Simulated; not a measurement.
# Bands of MoSeS along high-symmetry lines

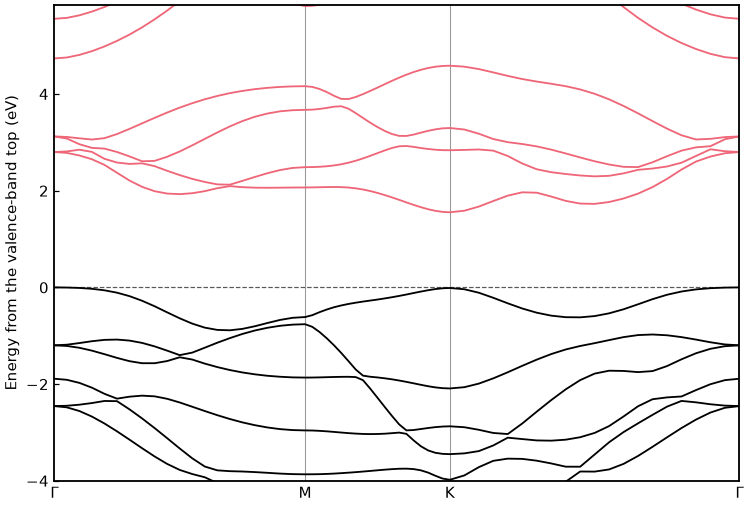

A single layer of MoSeS with a hexagonal cell, 3.2 Å from its lowest to its highest nuclei, with a = 3.251 Å in the plane. The plot shows bands computed with PBE (a plane-wave cutoff of 420 eV and 9 × 9 × 1 k-points). Zero is the top of the valence band.

On the lines shown, the highest filled state is at Γ, the lowest empty one at K. The gap between them is 1.55 eV and indirect; the smallest vertical gap is 1.57 eV, at K. Another maximum, at K, lies only 12 meV lower. PBE as a rule gives too small a gap, so the measured one is probably larger. Spin–orbit coupling isn't included.

The run (SCF and bands, PBE, MoSeS, 3 atoms, k-mesh 9×9×1, cutoff 420 eV) took 10 s on 4 threads of Intel Xeon Platinum 8259CL at 2.50GHz (Skylake/Cascade Lake), shared host.
